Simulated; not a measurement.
Geometry relaxation, with input and output: Mo₁₂S (part 1 of 2)

System: Mo₁₂S (slab, 13 atoms in the cell).
Method: DFT PBE, scalar-relativistic, plane waves, PAW, PAW set soft_1, no spin polarisation.

The structure derives from an entry of the Crystallography Open Database. The input holds or restrains some coordinates. Forces given for the steps count only the free coordinates. Figures and captions count atoms from 1; the log counts them from 0 in places.

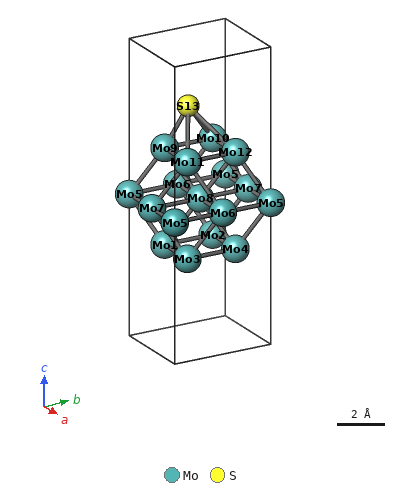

The input geometry (ball-and-stick view of the cell of the calculation, with the vacuum cut short, seen slightly off an axis; atoms are numbered from 1 in the order of the input). An atom can appear more than once, as a periodic image.

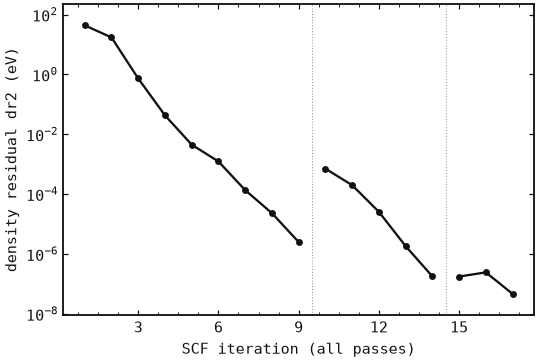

Convergence of the self-consistent field: density residual dr2 against the SCF iteration. The dotted lines part the SCF passes of the relaxation: geometry steps, rejected trials and re-solves on a re-selected basis. The passes take 9, 5 and 3 iterations.

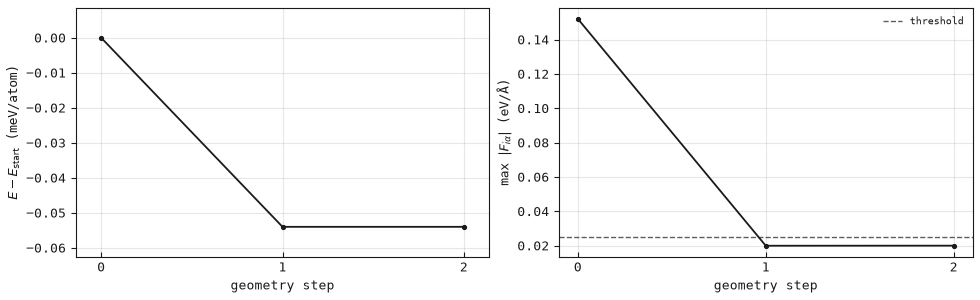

Progress of the restrained relaxation, step by step (the first geometry is step 0 here and step 1 in the log). The largest move is that of S13, 0.011 Å. Mo stays in place. The lattice vectors keep their values. Distances before and after: Mo9–S13 2.211 → 2.202 Å, Mo12–S13 2.867 → 2.860 Å, Mo10–S13 3.009 → 3.002 Å. The energy falls by 0.1 meV per atom in 2 geometry steps. The largest force component goes from 0.15 to 0.02 eV/Å. (Atoms are counted from 1 in the order of the input.)

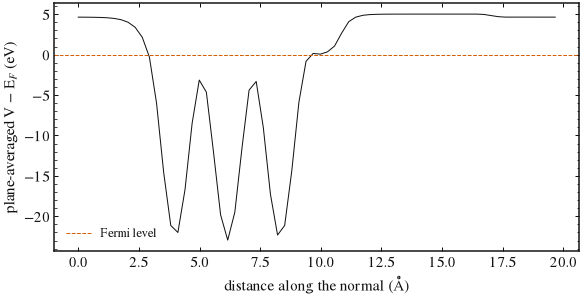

Plane average of the electrostatic potential energy of an electron across the cell, from the Fermi level. The vacuum level lies 5.01 eV above the Fermi level on the upper side and 4.64 eV on the lower.

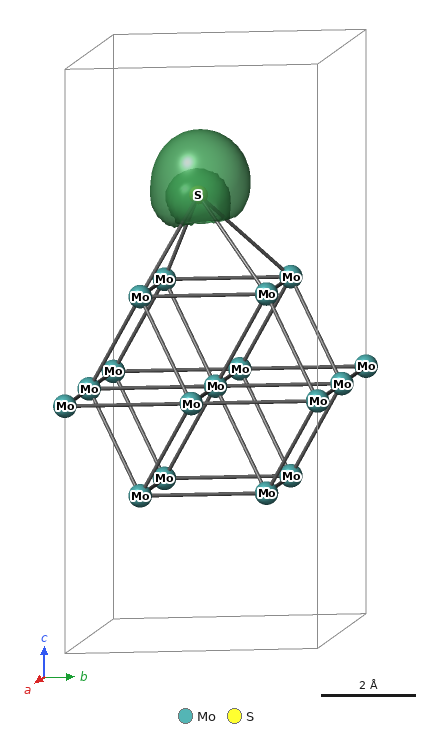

Isosurface of the ELF at 0.8 (green), seen slightly off an axis. Core shells and regions of very low density are left out. Sticks mark near contacts. Values along the shortest contacts: Mo–S (2.20 Å): the ELF is about 0.45 at the midpoint. Mo–Mo (2.67 Å): the ELF is about 0.30 at the midpoint; no localised pair between them. Core electrons are frozen (PAW), so the fields are smoothed inside the atomic spheres.

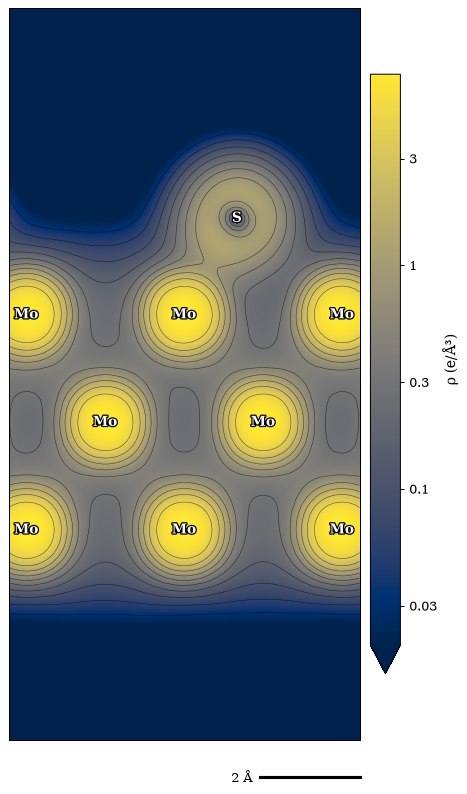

Valence electron density on the (11̄0) plane of the calculation cell, a cut from vacuum to vacuum. Atoms in the plane: Mo and S. Mo–S (2.20 Å): ρ is about 0.88 e/Å³ halfway. Mo–Mo (2.67 Å): ρ at the midpoint is about 0.42 e/Å³. The density dies away to nearly zero in the vacuum.

These pictures come from the run below.

### Input file
```yaml
crystal:
  lattice:
    - [5.4740909335, 0.0, 0.0]
    - [-1.8246969778, 5.1610224265, 0.0]
    - [0.0, 0.0, 19.8082441086]
  atoms:
    - { symbol: Mo, position: [0.25, 0.25, 0.2019361221] }
    - { symbol: Mo, position: [0.25, 0.75, 0.2019361221] }
    - { symbol: Mo, position: [0.75, 0.25, 0.2019361221] }
    - { symbol: Mo, position: [0.75, 0.75, 0.2019361221] }
    - { symbol: Mo, position: [0.0, 0.0, 0.3106875862] }
    - { symbol: Mo, position: [0.0, 0.5, 0.3106875862] }
    - { symbol: Mo, position: [0.5, 0.0, 0.3106875862] }
    - { symbol: Mo, position: [0.5, 0.5, 0.3106875862] }
    - { symbol: Mo, position: [0.25, 0.25, 0.4194336491] }
    - { symbol: Mo, position: [0.25, 0.75, 0.4194336491] }
    - { symbol: Mo, position: [0.75, 0.25, 0.4194336491] }
    - { symbol: Mo, position: [0.75, 0.75, 0.4194336491] }
    - { symbol: S, position: [0.4166666667, 0.4166666667, 0.5175825482] }
basis:
  ecutwfc: 420
kpoints:
  mp_grid: { grid: [5, 5, 1] }
hamiltonian:
  xc: pbe
  pseudopotentials: { kind: paw, paw: { folder: soft_1 } }
scf:
  occupations: { method: gaussian, width: 0.1 }
output:
  forces: true
  eigenvalues: true
  write_density: true
  write_potential: true
  elf: true
  volumetric_format: npy
relax:
  adjacent_minimum: "off"
  f_tol: 0.025
  max_steps: 16
  constraints:
    - { sites: [0, 1, 2, 3, 4, 5, 6, 7, 8, 9, 10, 11] }
    - { sites: [12], fix: xy }
efield:
  axis: 3
  dipole_correction: true
  ramp_width: 0.04
```

Launch command:
```bash
dft run input.yaml --threads 4 --pin off --max-ram 12288MiB --backend cpu --events-out ev --progress --plain --runs-dir out
```

### Output
```
Engine: dft, aarch64-unknown-linux-gnu
Pseudopotentials: kind: paw
Pseudopotential: Mo, paw, valence charge 14, recommended cutoff 420 eV (normal), [file]
Pseudopotential: S, paw, valence charge 6, recommended cutoff 420 eV (normal), [file]
Functional definition: PBE
  parameter kappa = 0.804
  parameter beta = 0.06672455060314922
  exchange = pbe_x(kappa = kappa, mu = beta*pi^2/3)
  correlation = pbe_c(beta = beta)
Crystal: 13 atoms, lattice volume = 559.621 Å³
Basis set: ecut = 420 eV, 10923 PW (Γ), exchange–correlation on 80×80×270 points (8 copies of the dense FFT grid, shifted against one another)
Bands: 105, of which v1, the nominal top of the filled ones, is band 87 counted from 1 (86 counted from 0)
Symmetry: 2 space group operations
Space group: Cm (ITA 8), of the structure as read, at distance tolerance 8.2e-5 Å
k-points: 9 of 25 (time reversal used)
Non-local potential: Mo, projectors of the file, l = 0: 3, l = 1: 2, l = 2: 2, l = 3: 1
Non-local potential: S, projectors of the file, l = 0: 2, l = 1: 2, l = 2: 1
PAW form: soft (Blöchl's): semilocal exchange-correlation on the pseudo side does not see the compensation charge
PAW one-centre angular grid: Mo, 590 points (default); XC on 64 Gauss nodes
PAW one-centre angular grid: S, 110 points (default); XC on 64 Gauss nodes
Initial density: superposition of atomic densities (neutral atoms: chi_scale 0, normalization atom)
Initial wavefunctions: pseudopotential atomic-orbital guess
Functional: x = pbe(κ = 0.804, μ = 0.2195149727645171), c = pbe(β = 0.06672455060314922)
SCF iter   1: F=—  HF=-60376.124002 eV  |F-HF|=—  |Δ(HF+E_count)|=         —  Δρ=6.10e-2  dr2=4.37e1  ethr=3.10e-3  p=0.000 e·Å  D=2.60e-7 V/Å  ΔV_dip=-0.00 eV  dr2_dipole=1.86e-1  V_vac-E_F(+/−)=6.08/6.08 eV  ⟨swp⟩=9.4  Hψ=4797  notcnv=0
efield: sawtooth ramp at fractional position 0.8398 (placed from the atoms, in the widest stretch of the axis that holds none; the zero of the levels goes with the place), width 0.0400; the density the first Hamiltonian is built on has a dipole p = 0.000 e·Å; the dipole correction subtracts the counter field D = 2.60e-7 V/Å, which shifts the + side's vacuum level by -0.00 eV against the − side's; the planar-averaged density in the ramp window peaks in size at 7.0e-7 e/Å³
preconditioner: auto → LDOS  [metal: Δε(μ)=0.060 eV  Ē_g=4.571 eV  σ=0.100 eV  W_gap=0.33  n_scr=94 (ndim 8)  ℏωp=13.9 eV  f_vac=0.541  D(μ)=14.60/eV (n_scr^D=88)  β→1.0]
SCF iter   2: F=—  HF=-60369.661126 eV  |F-HF|=—  |Δ(HF+E_count)|=    6.46e0  Δρ=4.09e-2  dr2=1.73e1  ethr=3.10e-3  p=-0.039 e·Å  D=-1.26e-2 V/Å  ΔV_dip=0.25 eV  dr2_dipole=5.34e-1  V_vac-E_F(+/−)=4.98/4.73 eV  ⟨swp⟩=4.0  Hψ=2438  notcnv=0  defer=76
SCF iter   3: F=—  HF=-60366.985271 eV  |F-HF|=—  |Δ(HF+E_count)|=    2.68e0  Δρ=7.91e-3  dr2=7.37e-1  ethr=3.10e-3  p=-0.029 e·Å  D=-9.37e-3 V/Å  ΔV_dip=0.19 eV  dr2_dipole=2.39e-3  V_vac-E_F(+/−)=5.20/5.01 eV  ⟨swp⟩=3.1  Hψ=2151  notcnv=0  defer=79
SCF iter   4: F=—  HF=-60366.883337 eV  |F-HF|=—  |Δ(HF+E_count)|=   1.02e-1  Δρ=2.20e-3  dr2=4.31e-2  ethr=4.24e-4  p=-0.057 e·Å  D=-1.83e-2 V/Å  ΔV_dip=0.36 eV  dr2_dipole=3.30e-3  V_vac-E_F(+/−)=5.11/4.75 eV  ⟨swp⟩=3.0  Hψ=1683  notcnv=0  defer=79
SCF iter   5: F=—  HF=-60366.880802 eV  |F-HF|=—  |Δ(HF+E_count)|=   2.54e-3  Δρ=6.99e-4  dr2=4.52e-3  ethr=2.47e-5  p=-0.055 e·Å  D=-1.77e-2 V/Å  ΔV_dip=0.35 eV  dr2_dipole=2.26e-4  V_vac-E_F(+/−)=5.06/4.71 eV  ⟨swp⟩=3.4  Hψ=1930  notcnv=0  defer=79
SCF iter   6: F=—  HF=-60366.882182 eV  |F-HF|=—  |Δ(HF+E_count)|=   1.38e-3  Δρ=3.01e-4  dr2=1.24e-3  ethr=2.60e-6  p=-0.058 e·Å  D=-1.89e-2 V/Å  ΔV_dip=0.37 eV  dr2_dipole=1.40e-6  V_vac-E_F(+/−)=5.04/4.67 eV  ⟨swp⟩=2.2  Hψ=1481  notcnv=0  defer=79
SCF iter   7: F=—  HF=-60366.882097 eV  |F-HF|=—  |Δ(HF+E_count)|=   8.50e-5  Δρ=1.09e-4  dr2=1.37e-4  ethr=7.12e-7  p=-0.059 e·Å  D=-1.91e-2 V/Å  ΔV_dip=0.38 eV  dr2_dipole=1.63e-6  V_vac-E_F(+/−)=5.03/4.65 eV  ⟨swp⟩=2.9  Hψ=1707  notcnv=0  defer=79
SCF iter   8: F=—  HF=-60366.882123 eV  |F-HF|=—  |Δ(HF+E_count)|=   2.52e-5  Δρ=4.17e-5  dr2=2.32e-5  ethr=7.86e-8  p=-0.060 e·Å  D=-1.93e-2 V/Å  ΔV_dip=0.38 eV  dr2_dipole=1.54e-7  V_vac-E_F(+/−)=5.03/4.65 eV  ⟨swp⟩=2.7  Hψ=1440  notcnv=0  defer=79
SCF iter   9: F=-60366.882132 eV  HF=-60366.882132 eV  |F-HF|=6.85e-8  |Δ(HF+E_count)|=   9.55e-6  Δρ=1.57e-5  dr2=2.52e-6  ethr=8.98e-9  p=-0.060 e·Å  D=-1.95e-2 V/Å  ΔV_dip=0.39 eV  dr2_dipole=1.62e-8  V_vac-E_F(+/−)=5.03/4.64 eV  ⟨swp⟩=24.6  Hψ=10131  notcnv=0
SCF 1 converged in 9 iterations: F = -60366.882132 eV  dr2 = 2.52e-6
  greatest PAW one-centre occupation: 0.999 electrons in one spin orbital (limit 2), on the Mo atom at site 6 (counted from 0), in its partial waves of l = 0
relax step   1: F+E_penalty+E_count = -60366.88213214 eV  Δ(F+E_penalty+E_count) = +0.000e0 eV  max|allowed force component| = 1.521e-1 eV/Å  Δτ_max = 0.0000 Å  (9 SCF iters, dr2 threshold 1.56e-5 eV, accepted)
Initial density: handed on by an earlier stage of this run
Initial wavefunctions: those handed on with the density
iter 1 solved again at ethr=4.08e-7 eV; its pass at ethr=3.10e-3 eV (dr2=7.10e-4 eV) is discarded
SCF iter   1: F=—  HF=-60366.882879 eV  |F-HF|=—  |Δ(HF+E_count)|=         —  Δρ=2.40e-4  dr2=7.15e-4  ethr=4.08e-7  p=-0.060 e·Å  D=-1.95e-2 V/Å  ΔV_dip=0.39 eV  dr2_dipole=9.73e-5  V_vac-E_F(+/−)=5.03/4.64 eV  ⟨swp⟩=3.0  Hψ=2897  notcnv=0
efield: sawtooth ramp at fractional position 0.8398 (handed on by an earlier solve), width 0.0400; the density the first Hamiltonian is built on has a dipole p = -0.060 e·Å; the dipole correction subtracts the counter field D = -1.95e-2 V/Å, which shifts the + side's vacuum level by +0.39 eV against the − side's; the planar-averaged density in the ramp window peaks in size at 4.6e-6 e/Å³
preconditioner: auto → LDOS  [metal: Δε(μ)=0.021 eV  Ē_g=4.096 eV  σ=0.100 eV  W_gap=0.12  n_scr=94 (ndim 8)  ℏωp=13.9 eV  f_vac=0.550  D(μ)=11.50/eV (n_scr^D=66)  β→1.0]
SCF iter   2: F=—  HF=-60366.882871 eV  |F-HF|=—  |Δ(HF+E_count)|=   7.76e-6  Δρ=1.37e-4  dr2=2.00e-4  ethr=4.08e-7  p=-0.058 e·Å  D=-1.86e-2 V/Å  ΔV_dip=0.37 eV  dr2_dipole=8.12e-6  V_vac-E_F(+/−)=5.01/4.64 eV  ⟨swp⟩=2.7  Hψ=1413  notcnv=0
SCF iter   3: F=—  HF=-60366.882838 eV  |F-HF|=—  |Δ(HF+E_count)|=   3.37e-5  Δρ=4.48e-5  dr2=2.57e-5  ethr=1.15e-7  p=-0.058 e·Å  D=-1.88e-2 V/Å  ΔV_dip=0.37 eV  dr2_dipole=3.42e-9  V_vac-E_F(+/−)=5.02/4.64 eV  ⟨swp⟩=3.0  Hψ=1699  notcnv=0
SCF iter   4: F=—  HF=-60366.882834 eV  |F-HF|=—  |Δ(HF+E_count)|=   3.92e-6  Δρ=1.02e-5  dr2=1.84e-6  ethr=1.48e-8  p=-0.058 e·Å  D=-1.88e-2 V/Å  ΔV_dip=0.37 eV  dr2_dipole=5.33e-8  V_vac-E_F(+/−)=5.01/4.64 eV  ⟨swp⟩=3.0  Hψ=1509  notcnv=0
SCF iter   5: F=-60366.882834 eV  HF=-60366.882834 eV  |F-HF|=1.22e-8  |Δ(HF+E_count)|=   7.29e-8  Δρ=4.08e-6  dr2=1.79e-7  ethr=8.31e-10  p=-0.058 e·Å  D=-1.88e-2 V/Å  ΔV_dip=0.37 eV  dr2_dipole=4.51e-10  V_vac-E_F(+/−)=5.01/4.64 eV  ⟨swp⟩=18.1  Hψ=8714  notcnv=0
SCF 2 converged in 5 iterations: F = -60366.882834 eV  dr2 = 1.79e-7
relax step   2: F+E_penalty+E_count = -60366.88283371 eV  Δ(F+E_penalty+E_count) = -7.016e-4 eV  max|allowed force component| = 1.993e-2 eV/Å  Δτ_max = 0.0105 Å  (5 SCF iters, dr2 threshold 1.45e-6 eV, accepted)
iter 1 solved again at ethr=1.02e-10 eV; its pass at ethr=3.10e-3 eV (dr2=1.77e-7 eV) is discarded
SCF iter   1: F=—  HF=-60366.882759 eV  |F-HF|=—  |Δ(HF+E_count)|=         —  Δρ=4.09e-6  dr2=1.77e-7  ethr=1.02e-10  p=-0.058 e·Å  D=-1.88e-2 V/Å  ΔV_dip=0.37 eV  dr2_dipole=1.47e-10  V_vac-E_F(+/−)=5.01/4.64 eV  ⟨swp⟩=1.0  Hψ=2250  notcnv=0
efield: sawtooth ramp at fractional position 0.8398 (handed on by an earlier solve), width 0.0400; the density the first Hamiltonian is built on has a dipole p = -0.058 e·Å; the dipole correction subtracts the counter field D = -1.88e-2 V/Å, which shifts the + side's vacuum level by +0.37 eV against the − side's; the planar-averaged density in the ramp window peaks in size at 4.6e-6 e/Å³
preconditioner: auto → LDOS  [metal: Δε(μ)=0.021 eV  Ē_g=4.097 eV  σ=0.100 eV  W_gap=0.12  n_scr=94 (ndim 8)  ℏωp=13.9 eV  f_vac=0.550  D(μ)=11.48/eV (n_scr^D=66)  β→1.0]
SCF iter   2: F=—  HF=-60366.882834 eV  |F-HF|=—  |Δ(HF+E_count)|=   7.47e-5  Δρ=4.38e-6  dr2=2.44e-7  ethr=1.02e-10  p=-0.058 e·Å  D=-1.88e-2 V/Å  ΔV_dip=0.37 eV  dr2_dipole=5.22e-9  V_vac-E_F(+/−)=5.01/4.64 eV  ⟨swp⟩=2.0  Hψ=1539  notcnv=0
SCF iter   3: F=-60366.882834 eV  HF=-60366.882834 eV  |F-HF|=3.67e-8  |Δ(HF+E_count)|=   8.26e-9  Δρ=1.95e-6  dr2=4.65e-8  ethr=5.75e-11  p=-0.058 e·Å  D=-1.88e-2 V/Å  ΔV_dip=0.37 eV  dr2_dipole=2.53e-10  V_vac-E_F(+/−)=5.01/4.64 eV  ⟨swp⟩=9.1  Hψ=6982  notcnv=0
SCF 3 converged in 3 iterations: F = -60366.882834 eV  dr2 = 4.65e-8
```

Timing: a run of the PBE relaxation behind this (13 atoms in its input) needed 87 s of wall time on 4 threads of Arm Neoverse N1, with a peak memory of 1.5 GiB. The host was shared, and the program was a development build.
